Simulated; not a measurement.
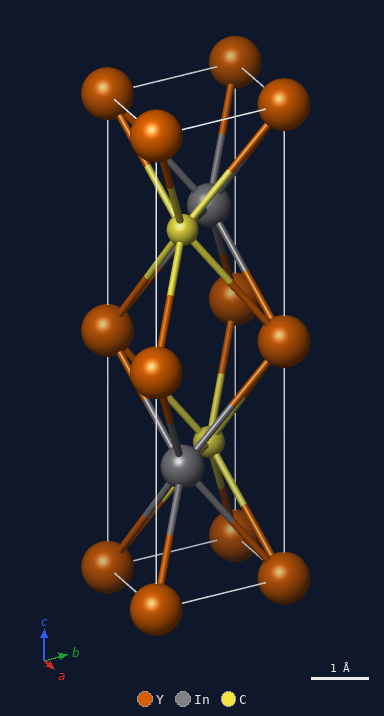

A ball-and-stick rendering, viewed slightly off an axis. Atoms at the boundary of the conventional unit cell (the box) are drawn once for each face, edge or corner they touch. Cell: a = 3.201 Å, b = 3.201 Å, c = 8.571 Å, α = 90.00°, β = 90.00°, γ = 120.00°.

In words:

- Formula: YInC.
- Its lattice is primitive hexagonal, its space group P6_3/mmc (No. 194).
- Type of structure: ZrBeSi type.
- In the cell are 2 Y, 2 In, 2 C, which makes 2 formula units.
- The coordination shell of Y holds six In and six C (about 2.8 Å to In, 2.8 Å to C). Each In atom has six Y and three C (about 2.8 Å to Y, 1.8 Å to C) around it. C is surrounded by six Y and three In (about 2.8 Å to Y, 1.8 Å to In).
- The bonds build a three-dimensional framework.

The initial geometry was a structure listed in the Materials Project, with elements exchanged, so it need not be a known form of the compound. The cell was then strained or its atoms displaced on purpose. A calculation with the program used it as input.

At this level of theory the cell isn't at rest (compressed, at 99 GPa), so its distances can differ from those at equilibrium, the more so the softer the solid.

Timing: the PBE single point behind this (6 atoms in its input) took 23 s of wall time on one thread (processor not recorded). Command: `dft run input.yaml --threads 1 --pin off --max-ram 1331MiB --backend cpu --events-out ev --progress --plain --runs-dir out`. The program was a development build.
